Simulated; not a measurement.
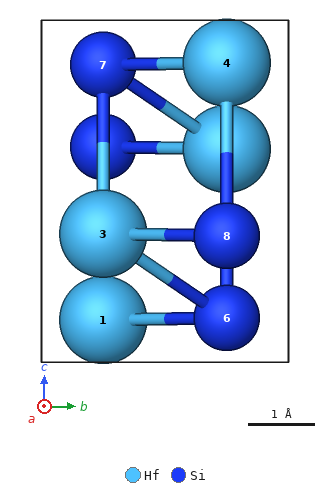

*The structure (ball-and-stick view of the cell of the calculation, along the a axis; atoms are numbered from 1 in the order of the input). An atom can appear more than once, as a periodic image.*

## Run report: HfSi, single-point calculation

HfSi (Pnma, 8 atoms in the cell), computed with DFT PBEsol, scalar-relativistic, plane waves, PAW, no spin polarisation.

The structure derives from an entry of the Crystallography Open Database. Figures and captions count atoms from 1; the log counts them from 0 in places.

Input:
```yaml
crystal:
  lattice:
    - [6.889, 0.0, 0.0]
    - [0.0, 3.772, 0.0]
    - [0.0, 0.0, 5.223]
  atoms:
    - { symbol: Hf, position: [0.178, 0.25, 0.124] }
    - { symbol: Hf, position: [0.322, 0.75, 0.624] }
    - { symbol: Hf, position: [0.678, 0.25, 0.376] }
    - { symbol: Hf, position: [0.822, 0.75, 0.876] }
    - { symbol: Si, position: [0.04, 0.25, 0.63] }
    - { symbol: Si, position: [0.46, 0.75, 0.13] }
    - { symbol: Si, position: [0.54, 0.25, 0.87] }
    - { symbol: Si, position: [0.96, 0.75, 0.37] }
basis:
  ecutwfc: 420
kpoints:
  mp_grid: { grid: [4, 6, 4] }
hamiltonian:
  xc: pbesol
scf:
  occupations: { method: gaussian, width: 0.1 }
output:
  forces: true
  stress: true
  eigenvalues: true
```

Run on 2 threads of Oxide Virtual Turin-like (Zen 5), 32 GiB of memory available, shared host.

Command:
```bash
dft run input.yaml --threads 2 --pin off --max-ram 5120MiB --backend cpu --events-out ev --progress --plain --runs-dir out
```

Log:
```
Engine: dft, x86_64-unknown-linux-gnu
Pseudopotentials: kind: paw
Pseudopotential: Hf, paw, valence charge 26, recommended cutoff 420 eV (normal), Hf.paw
Pseudopotential: Si, paw, valence charge 4, recommended cutoff 420 eV (normal), Si.paw
Functional definition: PBEsol
  exchange = pbesol_x
  correlation = pbesol_c
Crystal: 8 atoms, lattice volume = 135.721 Å³
Basis set: ecut = 420 eV, 2667 PW (Γ), exchange–correlation on 96×54×72 points (8 copies of the dense FFT grid, shifted against one another)
Bands: 72, of which v1, the nominal top of the filled ones, is band 60 counted from 1 (59 counted from 0)
Symmetry: 8 space group operations
Space group: Pnma (ITA 62), of the structure as read, at distance tolerance 5.1e-5 Å
k-points: 36 of 96
Non-local potential: Hf, projectors of the file, l = 0: 3, l = 1: 2, l = 2: 2, l = 3: 3
Non-local potential: Si, projectors of the file, l = 0: 2, l = 1: 2, l = 2: 2
PAW form: soft (Blöchl's): semilocal exchange-correlation on the pseudo side does not see the compensation charge
PAW frozen core: Hf, regenerated for the run's functional, and the local potential with it (the file was generated under x = pbe(κ = 0.804, μ = 0.2195149727645171), c = pbe(β = 0.06672455060314922))
PAW frozen core: Si, regenerated for the run's functional, and the local potential with it (the file was generated under x = pbe(κ = 0.804, μ = 0.2195149727645171), c = pbe(β = 0.06672455060314922))
PAW one-centre angular grid: Hf, 590 points (default); XC on 64 Gauss nodes
PAW one-centre angular grid: Si, 110 points (default); XC on 64 Gauss nodes
Initial density: superposition of atomic densities (neutral atoms: chi_scale 0, normalization atom), corrected by the library's trained network
Initial wavefunctions: pseudopotential atomic-orbital guess
Functional: x = pbesol(κ = 0.804, μ = 0.12345679012345678), c = pbesol(β = 0.046)
SCF iter   1: F=—  HF=-64885.179589 eV  |F-HF|=—  |Δ(HF+E_count)|=         —  Δρ=4.65e-3  dr2=6.55e-2  ethr=1.77e-3  ⟨swp⟩=5.8  Hψ=9081  notcnv=0  defer=1
preconditioner: auto → Kerker (q_TF=auto, 2.673 Å⁻¹)  [metal: Δε(μ)=0.080 eV  Ē_g=16.263 eV  σ=0.100 eV  W_gap=0.43  n_scr=42 (ndim 8)  ℏωp=33.7 eV  f_vac=0.000  D(μ)=1.49/eV (n_scr^D=4)]
SCF iter   2: F=—  HF=-64885.169452 eV  |F-HF|=—  |Δ(HF+E_count)|=   1.01e-2  Δρ=2.77e-3  dr2=2.28e-2  ethr=5.45e-5  ⟨swp⟩=1.9  Hψ=3084  notcnv=0  defer=2
SCF iter   3: F=—  HF=-64885.163667 eV  |F-HF|=—  |Δ(HF+E_count)|=   5.79e-3  Δρ=3.95e-4  dr2=3.66e-4  ethr=1.90e-5  ⟨swp⟩=2.0  Hψ=3083  notcnv=0  defer=2
SCF iter   4: F=—  HF=-64885.163597 eV  |F-HF|=—  |Δ(HF+E_count)|=   7.07e-5  Δρ=1.07e-4  dr2=2.17e-5  ethr=3.05e-7  ⟨swp⟩=2.0  Hψ=3975  notcnv=0  defer=2
SCF iter   5: F=—  HF=-64885.163574 eV  |F-HF|=—  |Δ(HF+E_count)|=   2.24e-5  Δρ=9.20e-5  dr2=1.50e-5  ethr=1.80e-8  ⟨swp⟩=2.2  Hψ=4640  notcnv=0  defer=2
SCF iter   6: F=—  HF=-64885.163507 eV  |F-HF|=—  |Δ(HF+E_count)|=   6.68e-5  Δρ=3.55e-5  dr2=2.37e-6  ethr=1.25e-8  ⟨swp⟩=2.0  Hψ=4556  notcnv=0  defer=2
SCF iter   7: F=—  HF=-64885.163505 eV  |F-HF|=—  |Δ(HF+E_count)|=   1.88e-6  Δρ=1.03e-5  dr2=2.52e-7  ethr=1.98e-9  ⟨swp⟩=2.0  Hψ=4549  notcnv=0  defer=2
SCF iter   8: F=-64885.163505 eV  HF=-64885.163505 eV  |F-HF|=9.30e-9  |Δ(HF+E_count)|=   1.96e-7  Δρ=2.70e-6  dr2=1.60e-8  ethr=8.33e-11  ⟨swp⟩=9.6  Hψ=11485  notcnv=0
SCF 1 converged in 8 iterations: F = -64885.163505 eV  dr2 = 1.60e-8
  greatest PAW one-centre occupation: 0.998 electrons in one spin orbital (limit 2), on the Hf atom at site 2 (counted from 0), in its partial waves of l = 3
```

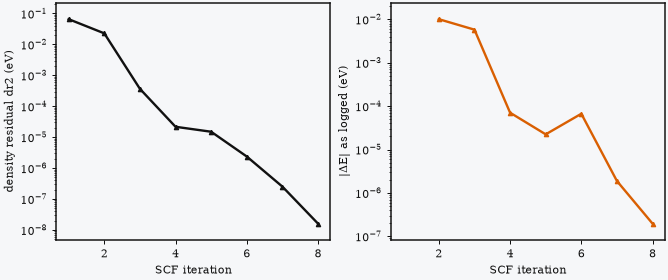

*Convergence of the self-consistent field: density residual dr2 and size of the energy change against the SCF iteration.*

The residual falls at every step.

```
SCF converged after 8 iterations
Free energy (F): -64885.163505 eV
Harris-Foulkes:  -64885.163505 eV  (|F-HF|=9.30e-9)
Internal energy: -64885.155292 eV  (E = F + TS)
E sigma→0 (E₀):  -64885.159399 eV
Entropy (-TS):   -0.008213 eV (-1.027 meV/atom)
Fermi energy:    17.581784 eV
--- Per-component energies (eV) ---
  E_band       = 81.581790
  E_kinetic    = 1869.678168
  E_local      = -23135.587554  (includes V_loc(G=0)·N_el)
  E_nonlocal   = -4852.682812
  E_hartree    = 10892.483348
  E_xc         = -1416.777270
  E_vxc        = -1261.257606  (∫ρ·V_xc dr)
  E_paw        = -29221.711934  (= ΣΔE_a)
  E_vpaw       = 5676.460413  (= ΣTr[D̂ρ^β])
  E_aug_tail   = 0.000018  (compensation charges beyond the density's cutoff)
  E_ewald      = -19025.687865
  E_core_change = 5.130609  (= ΣΔE_core)
  E_smearing   = -0.008213  (= −TS)
  E_closure    = 0.000000  (closes the sum)
  Σ components = -64885.163505   (vs F -64885.163505, Δ=0.00e0)
--- Forces (eV/Å), atoms counted from 1 ---
  atom   1  Hf    -0.34250458     0.00000000    -0.06070079
  atom   2  Hf     0.34250458     0.00000000    -0.06070079
  atom   3  Hf    -0.34250458     0.00000000     0.06070079
  atom   4  Hf     0.34250458     0.00000000     0.06070079
  atom   5  Si     0.26013666     0.00000000     0.91479486
  atom   6  Si    -0.26013666    -0.00000000     0.91479486
  atom   7  Si     0.26013666     0.00000000    -0.91479486
  atom   8  Si    -0.26013666    -0.00000000    -0.91479486
  max |Σ_I F_I| component: 1.73e-18 eV/Å
--- Stress (GPa, compression-positive) ---
       -2.853736       0.000000       0.000000
        0.000000      -1.918360       0.000000
        0.000000       0.000000      -2.776805
  P = ⅓ Tr σ = -2.5163 GPa (-25.163 kbar)
--- Band table (eV; the first three rows and the last of 36) ---
  k-point 0: bands = ["-44.2332", "-44.2210", "-44.2122", "-44.2053", "-13.1187", "-13.1149", "-13.0524", "-12.9911", "-12.9890", "-12.9696", "-12.9177", "-12.8578", "-12.8146", "-12.8065", "-12.8063", "-12.7392", "5.3022", "5.7468", "5.7560", "5.7613", "5.7613", "5.7638", "5.7659", "5.7696", "5.7698", "5.7722", "5.7749", "5.7759", "5.7769", "5.7779", "5.7813", "5.7821", "5.7840", "5.7859", "5.7866", "5.7879", "5.7947", "5.7959", "5.7968", "5.7973", "5.8037", "5.8066", "5.8116", "5.8119", "5.8459", "7.1130", "10.6142", "10.7006", "12.2727", "13.2805", "13.3435", "13.5550", "14.6549", "14.8662", "15.0098", "15.1551", "16.7550", "17.1993", "17.2368", "17.3254", "17.7717", "18.2627", "18.4764", "18.5948", "18.9461", "19.4533", "19.6365", "20.1453", "20.8431", "21.2707", "21.3802", "21.8511"]
  k-point 1: bands = ["-44.2302", "-44.2186", "-44.2153", "-44.2075", "-13.1399", "-13.0691", "-13.0467", "-12.9970", "-12.9719", "-12.9512", "-12.9014", "-12.8776", "-12.8354", "-12.8226", "-12.8108", "-12.7620", "5.5635", "5.7458", "5.7559", "5.7565", "5.7624", "5.7625", "5.7663", "5.7666", "5.7667", "5.7681", "5.7747", "5.7755", "5.7784", "5.7795", "5.7796", "5.7826", "5.7833", "5.7872", "5.7879", "5.7919", "5.7922", "5.7968", "5.7986", "5.8003", "5.8038", "5.8071", "5.8134", "5.8155", "5.9039", "6.9755", "10.5062", "11.1408", "11.2598", "13.0281", "13.5848", "14.4452", "14.4469", "14.5105", "15.1085", "15.5405", "16.6638", "17.2882", "17.3065", "17.3502", "17.3919", "18.0613", "18.1080", "19.0015", "19.0324", "19.2339", "19.7626", "19.8401", "20.5699", "20.9145", "21.0794", "21.5206"]
  k-point 2: bands = ["-44.2228", "-44.2228", "-44.2130", "-44.2130", "-13.1127", "-13.1127", "-12.9947", "-12.9947", "-12.9250", "-12.9250", "-12.9057", "-12.9057", "-12.8621", "-12.8621", "-12.7965", "-12.7965", "5.7464", "5.7464", "5.7504", "5.7504", "5.7589", "5.7589", "5.7644", "5.7644", "5.7682", "5.7682", "5.7741", "5.7741", "5.7782", "5.7782", "5.7820", "5.7820", "5.7860", "5.7860", "5.7930", "5.7930", "5.7933", "5.7933", "5.8030", "5.8030", "5.8056", "5.8056", "5.8164", "5.8164", "6.4410", "6.4410", "10.5216", "10.5216", "12.2236", "12.2236", "13.8565", "13.8565", "14.6499", "14.6499", "15.6724", "15.6724", "16.2319", "16.2319", "17.4570", "17.4570", "18.3748", "18.3748", "18.4151", "18.4151", "19.2464", "19.2464", "19.6536", "19.6536", "20.3026", "20.3026", "21.0314", "21.0314"]
  k-point 35: bands = ["-44.2161", "-44.2161", "-44.2161", "-44.2161", "-13.1142", "-13.1142", "-13.1142", "-13.1142", "-12.9476", "-12.9476", "-12.9476", "-12.9476", "-12.8013", "-12.8013", "-12.8013", "-12.8013", "5.7574", "5.7574", "5.7574", "5.7574", "5.7667", "5.7667", "5.7667", "5.7667", "5.7723", "5.7723", "5.7723", "5.7723", "5.7792", "5.7792", "5.7792", "5.7792", "5.7890", "5.7890", "5.7890", "5.7890", "5.7976", "5.7976", "5.7976", "5.7976", "5.8050", "5.8050", "5.8050", "5.8050", "8.6344", "8.6344", "8.6344", "8.6344", "12.6008", "12.6008", "12.6008", "12.6008", "14.8308", "14.8308", "14.8308", "14.8308", "15.9242", "15.9242", "15.9242", "15.9242", "19.4652", "19.4652", "19.4652", "19.4652", "20.5351", "20.5351", "20.5351", "20.5351", "21.4214", "21.4214", "21.4214", "21.4214"]
```

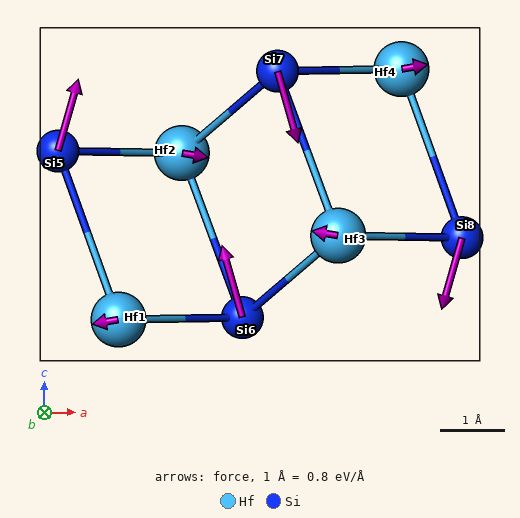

*Forces on the atoms as pink arrows (ball-and-stick view of the cell of the calculation, along the b axis; atoms are numbered from 1 in the order of the input).*

The largest act on all 4 Si atoms (0.95 eV/Å); all 4 Hf atoms (0.35 eV/Å). The geometry is not a stationary point of this energy.

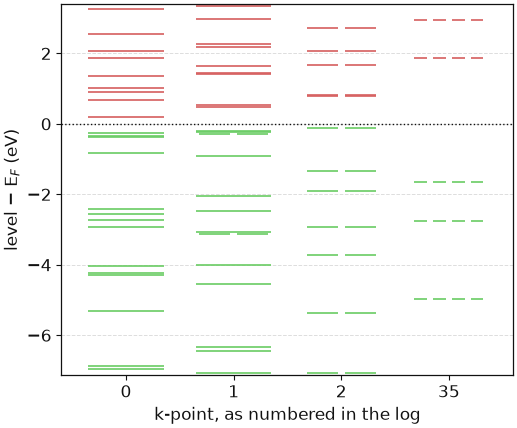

*Kohn–Sham levels near the Fermi level (dotted) at the few k-points that the log prints; levels within 0.02 eV of each other stand side by side.*

The system is metallic on the full mesh.

Results in brief:

```json
{"quantity": "outcome", "value": "converged"}
{"quantity": "space group (tolerance 0.01 Å)", "value": "Pnma (62)"}
{"quantity": "electrons treated", "value": "120"}
{"quantity": "free energy", "value": "−64885.1635 eV"}
{"quantity": "Fermi energy", "value": "17.582 eV"}
{"quantity": "gap on the k-point mesh", "value": "none (metallic)"}
{"quantity": "pressure", "value": "−2.52 GPa"}
{"quantity": "largest force (length of the vector)", "value": "0.951 eV/Å"}
{"quantity": "wall time", "value": "5.6 s (CPU time 11 s)"}
{"quantity": "peak memory", "value": "0.62 GiB"}
```

Remarks:

Spin–orbit coupling is left out, which matters for Hf.
